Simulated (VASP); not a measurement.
**Sc2MnSe4 with PBEsol + U: from relaxation to properties**

Aim: relax Sc2MnSe4 with PBEsol + U, compute its properties on that cell and hold them against experiment. The steps: relaxing cell and atoms (PBEsol + U), second relaxation, density, ELF and potential (PBEsol + U), bands along the symmetry lines (PBEsol + U), density of states (PBEsol + U), optical spectrum (PBEsol + U), volume scan with PBEsol + U and fit for PBEsol + U. The start is a computed cell from the Materials Project.

Main program and level: VASP 6.6.1; PBEsol, DFT+U (Mn d 4 eV), spin-polarised from a ferromagnetic start; plane waves and PAW (Sc_sv, Mn_pv, Se).

Experimental background.

“Magnetic order and exchange couplings in the frustrated diamond lattice antiferromagnet MnSc2Se4” (2022, arxiv:2204.00677) reports for MnSc2Se4, cubic spinel, by neutron powder diffraction (polycrystalline, solid-state synthesis from elements): lattice constant a (cubic lattice constant a) 11.0873 ± 0.0006 Å at 20 K; moment of Mn (maximal ordered Mn moment in amplitude modulated structure) 2.94 ± 0.02 μB at 1.7 K [Maximum amplitude of a modulated structure just below TN1, not the saturated ground-state …].

Most raw output is cut from this account.

## Step 1: The starting structure

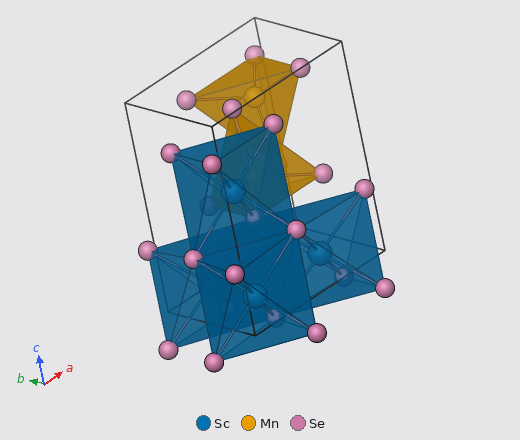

Start, viewed slightly off an axis; scandium blue, manganese orange, selenium pink. Some periodic images of atoms are drawn too.

## Step 2: Relaxing cell and atoms (PBEsol + U)

The start need not lie at this functional's minimum. ISIF = 3 frees volume, shape and positions, and EDIFFG sets the threshold on forces and stress at which the search stops. PBEsol restores the gradient expansion of exchange and is tuned for the cells of solids. A Hubbard U penalises fractional filling of the localised shell, which semilocal functionals favour.

Input file INCAR:

```
SYSTEM = Sc2MnSe4
PREC = Accurate
ENCUT = 400
EDIFF = 1E-06
NELM = 100
ISMEAR = 0
SIGMA = 0.05
LREAL = .FALSE.
ALGO = Normal
GGA = PS
NBANDS = 85
ISPIN = 2
MAGMOM = 0 0 0 0 4 4 0 0 0 0 0 0 0 0
LDAU = .TRUE.
LDAUTYPE = 2
LDAUL = -1 2 -1
LDAUU = 0 4 0
LDAUJ = 0 0 0
LDAUPRINT = 1
LASPH = .TRUE.
LMAXMIX = 4
LORBIT = 11
LWAVE = .FALSE.
LCHARG = .FALSE.
KPAR = 8
IBRION = 2
NSW = 60
ISIF = 3
EDIFFG = -0.01
```

Input file POSCAR:

```
Sc2MnSe4
1.0
    0.0000000000      5.5634090067      5.5634090067
    5.5634090067      0.0000000000      5.5634090067
    5.5634090067      5.5634090067      0.0000000000
Sc Mn Se
4 2 8
Direct
    0.1250000000      0.1250000000      0.1250000000
    0.6250000000      0.1250000000      0.1250000000
    0.1250000000      0.6250000000      0.1250000000
    0.1250000000      0.1250000000      0.6250000000
    0.5000000000      0.5000000000      0.5000000000
    0.7500000000      0.7500000000      0.7500000000
    0.3686037200      0.8941888300      0.3686037200
    0.8813962800      0.8813962800      0.3558111700
    0.3558111700      0.8813962800      0.8813962800
    0.8813962800      0.8813962800      0.8813962800
    0.8941888300      0.3686037200      0.3686037200
    0.3686037200      0.3686037200      0.3686037200
    0.3686037200      0.3686037200      0.8941888300
    0.8813962800      0.3558111700      0.8813962800
```

Input file KPOINTS:

```
Automatic mesh
0
Gamma
4 4 4
0 0 0
```

The projector-augmented-wave data sets are Sc_sv, Mn_pv and Se (PBE family, release 64).

Started as:

```sh
$ mpirun -np 8 vasp_std
```

Elapsed: 3.1 min, on 8 MPI ranks of Intel Xeon 6975P-C (Granite Rapids), shared host; peak memory 5.4 GiB; 25 min of CPU time.

The magnetic state follows from one typed start and may not be the lowest. Experiment finds antiferromagnetic order in this phase (below 2.04 K, arxiv:2204.00677), so this ferromagnetic run describes another state. The gap is read on the k-mesh alone, so it is an upper bound where the band edges lie off the mesh. The PAW data sets were made with PBE, which is usual practice but a small mismatch for other functionals. The run keeps the 48 symmetry operations of its start, so it cannot find a distortion of lower symmetry.

Step by step:

```csv
step,energy less that of the first step (eV),largest force (eV/Å),pressure (GPa),volume (Å³)
1,0.0000,0.2864,-1.28,344.39
2,-0.0321,0.0137,0.83,334.68
3,-0.0392,0.0980,0.18,337.52
4,-0.0426,0.0403,0.08,338.34
5,-0.0433,0.0039,0.00,338.99
```

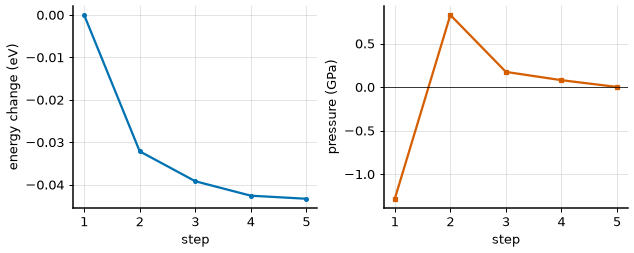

Energy and pressure along the relaxation.

```csv
"conventional cell, symmetrised",before,after,change
a (Å),11.127,11.068,-0.5 %
b (Å),11.127,11.068,-0.5 %
c (Å),11.127,11.068,-0.5 %
volume (Å³/atom),24.60,24.21,-1.6 %
```

The atoms that moved most (Å, as changes of fractional coordinates times the final cell):

```csv
atom,dx,dy,dz,length
Se14,-0.011,0.011,-0.011,0.019
Se9,0.011,-0.011,-0.011,0.019
Se8,-0.011,-0.011,0.011,0.019
Se7,0.011,-0.011,0.011,0.019
Se11,-0.011,0.011,0.011,0.019
Se13,0.011,0.011,-0.011,0.019
Se12,-0.011,-0.011,-0.011,0.019
Se10,0.011,0.011,0.011,0.019
```

Final coordinates:

```xyz
14
Lattice="0.0000 5.5342 5.5342 5.5342 0.0000 5.5342 5.5342 5.5342 0.0000" Properties=species:S:1:pos:R:3 pbc="T T T"
Sc    1.3835    1.3835    1.3835
Sc    1.3835    4.1506    4.1506
Sc    4.1506    1.3835    4.1506
Sc    4.1506    4.1506    1.3835
Mn    5.5342    5.5342    5.5342
Mn    8.3012    8.3012    8.3012
Se    6.9992    4.0691    6.9992
Se    6.8361    6.8361    9.7663
Se    9.7663    6.8361    6.8361
Se    9.7663    9.7663    9.7663
Se    4.0691    6.9992    6.9992
Se    4.0691    4.0691    4.0691
Se    6.9992    6.9992    4.0691
Se    6.8361    9.7663    6.8361
```

This step gave:

```yaml
electrons: 118
bands: 85
irreducible_k_points: 8
symmetry_operations: 48
free_energy_toten: -92.2260 eV
fermi_energy: 3.371 eV
pressure: 0.002421 GPa
moment_of_the_cell_from_the_last_line_of_the_log: 10 μB
metallic: no
valence_top_at_k: 0, 0, 0
conduction_bottom_at_k: 0, 0, 0
least_direct_gap_at_k: 0, 0, 0
scf_cycles_over_all_ionic_steps: 50
gap_on_the_k_mesh: 0.4830 eV
least_direct_gap_on_the_k_mesh: 0.4830 eV
```

Spin moment in the PAW sphere by atom:

```csv
atom,spin moment in the PAW sphere (μB)
Sc1,0.05
Sc2,0.05
Sc3,0.05
Sc4,0.05
Mn5,4.53
Mn6,4.53
Se7,0.00
Se8,0.00
Se9,0.00
Se10,0.00
Se11,0.00
Se12,0.00
Se13,0.00
Se14,0.00
```

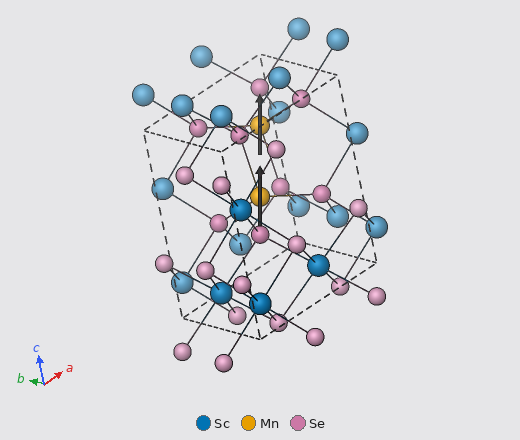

Spin moment in the PAW sphere as arrows, the longest 4.53 μB. Up and down stand for the sign. Arrows give size and sign along the axis of quantisation, drawn up and down the page. Some periodic images of atoms are drawn too.

It ends with a largest force of 0.004 eV/Å and a pressure of 0.00 GPa.

## Step 3: Second relaxation

The basis stayed that of the start cell while the cell moved. A rerun from the cell reached resets it; the error of the finite cutoff stays.

INCAR is that of step 2.

Input file POSCAR:

```
Sc2MnSe4
1.0
    0.0000000000      5.5341542878      5.5341542878
    5.5341542878      0.0000000000      5.5341542878
    5.5341542878      5.5341542878      0.0000000000
Sc Mn Se
4 2 8
Direct
    0.1250000000      0.1250000000      0.1250000000
    0.6250000000      0.1250000000      0.1250000000
    0.1250000000      0.6250000000      0.1250000000
    0.1250000000      0.1250000000      0.6250000000
    0.5000000000      0.5000000000      0.5000000000
    0.7500000000      0.7500000000      0.7500000000
    0.3676324758      0.8971025627      0.3676324758
    0.8823675242      0.8823675242      0.3528974373
    0.3528974373      0.8823675242      0.8823675242
    0.8823675242      0.8823675242      0.8823675242
    0.8971025627      0.3676324758      0.3676324758
    0.3676324758      0.3676324758      0.3676324758
    0.3676324758      0.3676324758      0.8971025627
    0.8823675242      0.3528974373      0.8823675242
```

KPOINTS is that of step 2.

Started as:

```sh
$ mpirun -np 8 vasp_std
```

Elapsed: 60 s, on 8 MPI ranks; peak memory 5 GiB; 7.8 min of CPU time.

Little changed from the start: no atom moved by 0.005 Å and no cell edge by 0.1 %.

Numbers from this step:

```yaml
free_energy_toten: -92.2198 eV
fermi_energy: 3.373 eV
pressure: -0.01143 GPa
scf_cycles_over_all_ionic_steps: 17
gap_on_the_k_mesh: 0.4829 eV
least_direct_gap_on_the_k_mesh: 0.4829 eV
```

It ends with a largest force of 0.003 eV/Å and a pressure of -0.01 GPa. The volume moved by under 0.01 %: the run met its threshold at the first step.

## Step 4: Density, ELF and potential (PBEsol + U)

The relaxed cell gets a fresh self-consistent run, on a basis set for its own volume, to fix the density and to check the remaining stress.

INCAR: that of step 3 with these lines changed.

```diff
@@ -23,7 +23,5 @@
 LWAVE = .FALSE.
-LCHARG = .FALSE.
-KPAR = 8
-IBRION = 2
-NSW = 60
-ISIF = 3
-EDIFFG = -0.01
+LCHARG = .TRUE.
+ISIF = 2
+LELF = .TRUE.
+LVHAR = .TRUE.
```

POSCAR is that of step 3.

KPOINTS is that of step 3.

Started as:

```sh
$ mpirun -np 8 vasp_std
```

It took 44 s on 8 MPI ranks; peak memory 1.8 GiB.

With spin, VASP writes an ELF for each channel.

This step gave:

| Property | Result |
| --- | --- |
| SCF cycles | 17 |
| bands | 88 |
| Fermi energy | 3.399 eV |
| pressure | -0.01133 GPa |

Valence electrons inside each PAW sphere by angular momentum. Sphere charges, by row:

```csv
atom,s (e),p (e),d (e),tot (e)
Sc1,2.194,6.167,0.987,9.348
Sc2,2.194,6.167,0.987,9.348
Sc3,2.194,6.167,0.987,9.348
Sc4,2.194,6.167,0.987,9.348
Mn5,0.265,6.193,4.873,11.33
Mn6,0.265,6.193,4.873,11.33
Se7,1.439,2.472,0.018,3.929
Se8,1.439,2.472,0.018,3.929
Se9,1.439,2.472,0.018,3.929
Se10,1.439,2.472,0.018,3.929
Se11,1.439,2.472,0.018,3.929
Se12,1.439,2.472,0.018,3.929
Se13,1.439,2.472,0.018,3.929
Se14,1.439,2.472,0.018,3.929
```

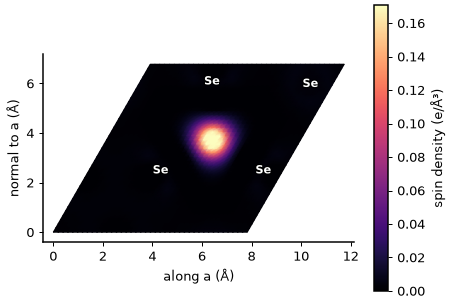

Spin density in the ac plane at fractional y = 0.353, with atoms of Se within 0.2 Å of it.

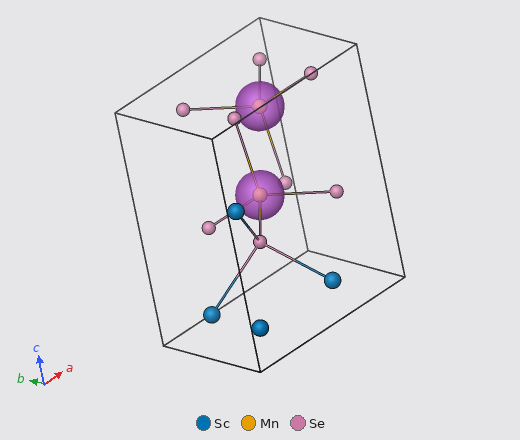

Surface of spin density = 0.51 e/Å³, which holds about 70 % of the integral of its size. Bonds to atoms that aren't drawn are left out.

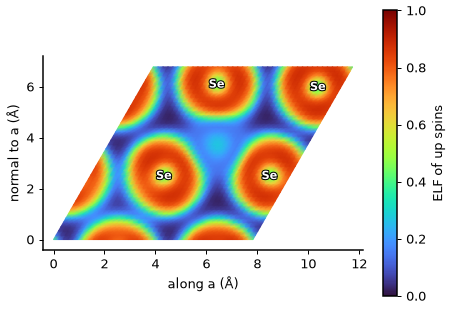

ELF of up spins in the ac plane at fractional y = 0.353, with atoms of Se within 0.2 Å of it. It is the smooth field of the valence electrons, not physical close to the nuclei.

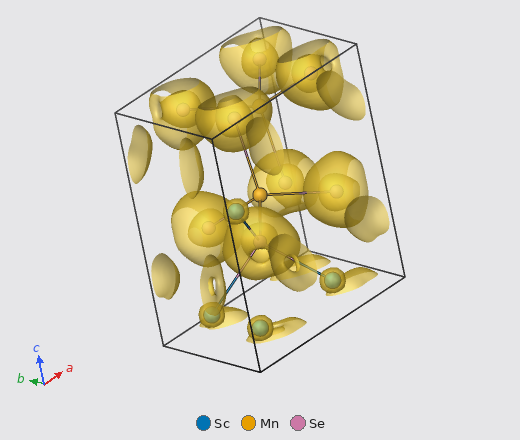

Surface of ELF of up spins = 0.81. Bonds to atoms that aren't drawn are left out.

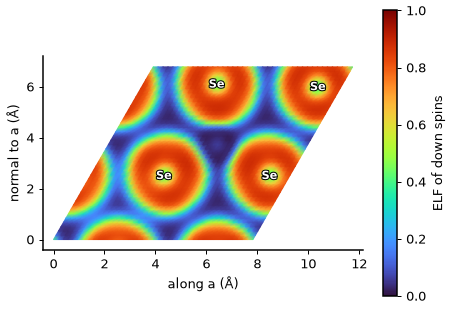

ELF of down spins in the ac plane at fractional y = 0.353, with atoms of Se within 0.2 Å of it. It is the smooth field of the valence electrons, not physical close to the nuclei.

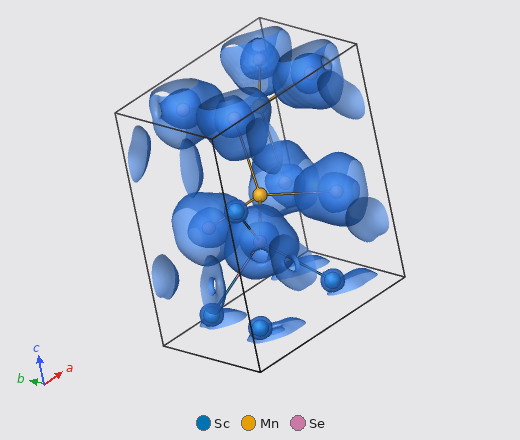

Surface of ELF of down spins = 0.82. Bonds to atoms that aren't drawn are left out.

In this run the pressure is -0.01 GPa, small enough to go on.

## Step 5: Bands along the symmetry lines (PBEsol + U)

The mesh alone shows little of the dispersion and can miss band extrema, so KPOINTS_OPT adds a path through the symmetry points after the self-consistent cycle.

Input file INCAR:

```
SYSTEM = Sc2MnSe4
PREC = Accurate
ENCUT = 400
EDIFF = 1E-06
NELM = 100
ISMEAR = 0
SIGMA = 0.05
LREAL = .FALSE.
ALGO = Normal
GGA = PS
NBANDS = 104
ISPIN = 2
MAGMOM = 0.052 0.052 0.052 0.052 4.525 4.525 -0.002 -0.002 -0.002 -0.002 -0.002 -0.002 -0.002 -0.002
LDAU = .TRUE.
LDAUTYPE = 2
LDAUL = -1 2 -1
LDAUU = 0 4 0
LDAUJ = 0 0 0
LDAUPRINT = 1
LASPH = .TRUE.
LMAXMIX = 4
LORBIT = 11
LWAVE = .FALSE.
LCHARG = .FALSE.
KPAR = 8
```

POSCAR is that of step 4.

KPOINTS is that of step 4.

Input file KPOINTS_OPT:

```
Line mode
12
Line-mode
Reciprocal
  0.00000000   0.00000000   0.00000000 GAMMA
  0.50000000   0.00000000   0.50000000 X

  0.50000000   0.00000000   0.50000000 X
  0.50000000   0.25000000   0.75000000 W

  0.50000000   0.25000000   0.75000000 W
  0.37500000   0.37500000   0.75000000 K

  0.37500000   0.37500000   0.75000000 K
  0.00000000   0.00000000   0.00000000 GAMMA

  0.00000000   0.00000000   0.00000000 GAMMA
  0.50000000   0.50000000   0.50000000 L

  0.50000000   0.50000000   0.50000000 L
  0.62500000   0.25000000   0.62500000 U

  0.62500000   0.25000000   0.62500000 U
  0.50000000   0.25000000   0.75000000 W

  0.50000000   0.25000000   0.75000000 W
  0.50000000   0.50000000   0.50000000 L

  0.50000000   0.50000000   0.50000000 L
  0.37500000   0.37500000   0.75000000 K

  0.62500000   0.25000000   0.62500000 U
  0.50000000   0.00000000   0.50000000 X
```

Started as:

```sh
$ mpirun -np 8 vasp_std
```

The job ended after 7.4 min (8 MPI ranks; peak memory 6 GiB; 59 min of CPU time).

Spin-orbit coupling is off here; it would split degenerate levels.

This step gave:

```yaml
bands: 104
fermi_energy: 3.372 eV
pressure: -0.01059 GPa
least_gap_on_mesh_and_path: 0.4828 eV
least_direct_gap_on_mesh_and_path: 0.4828 eV
```

Spin up. The electronic bands at the labelled points (eV, zero at the valence-band top; v1 is the highest filled band, c1 the lowest empty one):

```csv
point,v4,v3,v2,v1,c1,c2,c3,c4
Γ,-1.38,0.00,0.00,0.00,0.48,0.97,0.97,1.77
X,-1.03,-1.03,-1.01,-1.01,1.27,1.27,2.12,2.12
W,-1.35,-1.35,-1.04,-1.04,1.73,1.73,1.73,1.73
K,-1.29,-1.25,-1.01,-0.86,1.46,1.53,1.98,1.99
Γ,-1.38,0.00,0.00,0.00,0.48,0.97,0.97,1.77
L,-1.02,-1.02,-0.50,-0.50,1.51,1.51,1.53,1.68
U,-1.29,-1.25,-1.01,-0.86,1.46,1.53,1.98,1.99
W,-1.35,-1.35,-1.04,-1.04,1.73,1.73,1.73,1.73
L,-1.02,-1.02,-0.50,-0.50,1.51,1.51,1.53,1.68
K,-1.29,-1.25,-1.01,-0.86,1.46,1.53,1.98,1.99
jump to U,-1.29,-1.25,-1.01,-0.86,1.46,1.53,1.98,1.99
X,-1.03,-1.03,-1.01,-1.01,1.27,1.27,2.12,2.12
```

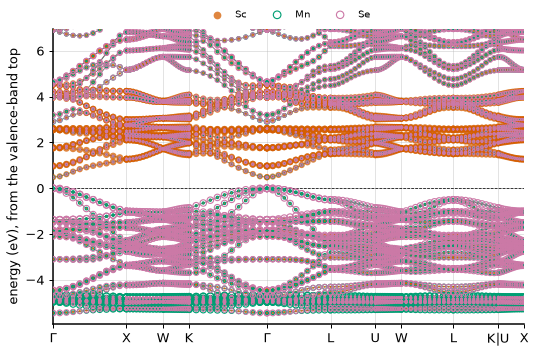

Electronic bands along the path; dots are coloured as in the legend, and their area grows with the weight.

Spin down. Electronic bands along the path, in eV, zero at the valence-band top; v1 is the highest filled band, c1 the lowest empty one:

```csv
point,v4,v3,v2,v1,c1,c2,c3,c4
Γ,-1.36,-0.56,-0.56,-0.56,0.86,0.86,0.87,1.82
X,-1.49,-1.49,-0.96,-0.96,1.33,1.33,1.99,1.99
W,-1.38,-1.38,-1.20,-1.20,1.62,1.62,1.76,1.76
K,-1.63,-1.33,-1.31,-0.92,1.42,1.58,1.82,1.96
Γ,-1.36,-0.56,-0.56,-0.56,0.86,0.86,0.87,1.82
L,-1.49,-1.04,-0.79,-0.79,1.39,1.51,1.51,1.81
U,-1.63,-1.33,-1.31,-0.92,1.42,1.58,1.82,1.96
W,-1.38,-1.38,-1.20,-1.20,1.62,1.62,1.76,1.76
L,-1.49,-1.04,-0.79,-0.79,1.39,1.51,1.51,1.81
K,-1.63,-1.33,-1.31,-0.92,1.42,1.58,1.82,1.96
jump to U,-1.63,-1.33,-1.31,-0.92,1.42,1.58,1.82,1.96
X,-1.49,-1.49,-0.96,-0.96,1.33,1.33,1.99,1.99
```

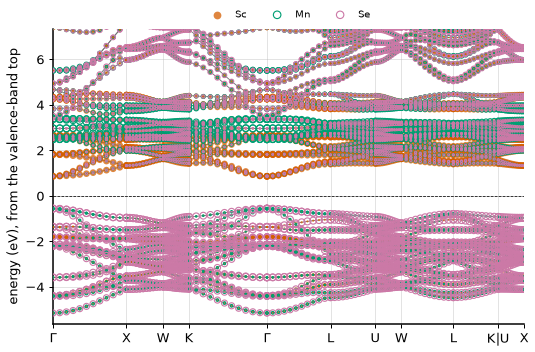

Electronic bands along the path; dots are coloured as in the legend, and their area grows with the weight.

The path finds the gap of the mesh within 0.02 eV, so the mesh comes close to both band edges.

## Step 6: Density of states (PBEsol + U)

A density of states needs more k-points than a total energy; ISMEAR = -5 takes tetrahedra, and LORBIT projects the states on the PAW spheres. The mesh is finer than in the run before.

INCAR: that of step 5 with these lines changed.

```diff
@@ -5,3 +5,3 @@
 NELM = 100
-ISMEAR = 0
+ISMEAR = -5
 SIGMA = 0.05
@@ -25 +25,2 @@
 KPAR = 8
+NEDOS = 2001
```

POSCAR is that of step 5.

Input file KPOINTS:

```
Automatic mesh
0
Gamma
5 5 5
0 0 0
```

Started as:

```sh
$ mpirun -np 8 vasp_std
```

Elapsed: 1.7 min, on 8 MPI ranks; peak memory 5.6 GiB; 14 min of CPU time.

This step gave:

| Item | Value |
| --- | --- |
| irreducible k-points | 10 |
| free energy (TOTEN) | -92.2230 eV |
| Fermi energy | 3.152 eV |
| pressure | -0.01602 GPa |
| gap on the k-mesh | 0.4833 eV |
| least direct gap on the k-mesh | 0.4833 eV |

The density of states has structure finer than the step of the table below, so its rows give means over 1 eV, whole bins alone (the curve runs from -12.0 to 2.25 eV). Peaks (eV: height): total up -4.9: 26.9, -4.7: 19.4, -1.9: 12.6, -1.2: 12.7; total down -2.2: 15.3, -1.9: 13.5, 2.0: 14.4, 2.2: 11.7; Se p up -2.1: 4.82, -1.9: 5.04, -1.5: 3.79, -1.2: 5.78; Se p down -2.8: 3.90, -2.2: 6.65, -1.9: 5.73, -1.5: 3.06; Mn d up -5.3: 4.97, -4.9: 20.5, -4.7: 16.0.

States under -12.0 eV and over 2.3 eV are left out. Density of states against energy, zero at the valence-band top; means over each step; 7 of 17 lines; values in states/eV/cell:

```csv
energy (eV),total up,total down,Se p up,Se p down,Mn d up,Mn d down,Sc d up
-6,0,0,0,0,0,0,0
-5,10.5,0.408,0.931,0.135,7.51,0.00219,0.0756
-4,3.68,4.80,1.10,1.69,0.371,0.0424,0.144
-3,5.44,5.81,1.79,2.24,0.581,0.0835,0.319
-2,8.69,9.01,3.39,3.87,0.509,0.192,1.06
-1,5.24,3.99,2.38,1.99,0.282,0.0953,0.373
0,0.520,2.1e-4,0.266,0,0.0292,0,0.0245
1,1.44,1.57,0.0603,0.0602,0.00597,0.0879,0.844
```

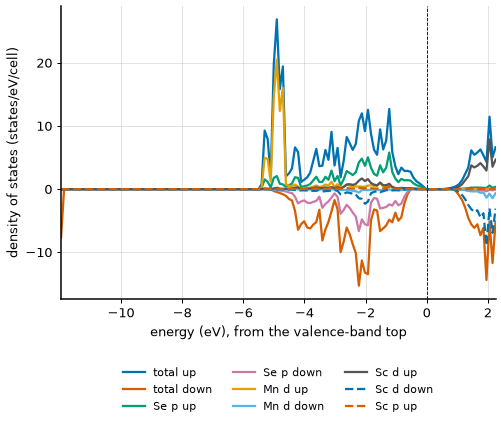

Density of states against energy. Down spins are drawn negative.

The gap on this mesh is 0.48 eV. In the top eV of the valence band the largest shares in the PAW spheres are Se p 50 %; in the lowest eV of the conduction band, Sc d 57 %. The rest lies in smaller channels or between the spheres.

(Part 1 of 2 ends here.)

[Lines on the potential files, build, host, timing and source positions are cut from VASP's logs without a mark.]

[Logs are printed without paths, hosts, clocks, repeated set-up lines and the standing remarks that a program may print on its own settings, such as how far it seeks lower states.]

[Hosts, paths, dates, database ids (printed as entryN), source tags and the programs' standing remarks are cut or masked in the printed files.]

[A measured line is paired with the nearest computed mode of its activity, which favours agreement.]

[In band tables of VASP the shares of atoms and orbitals are scaled to a sum of 1 inside the atoms' spheres.]
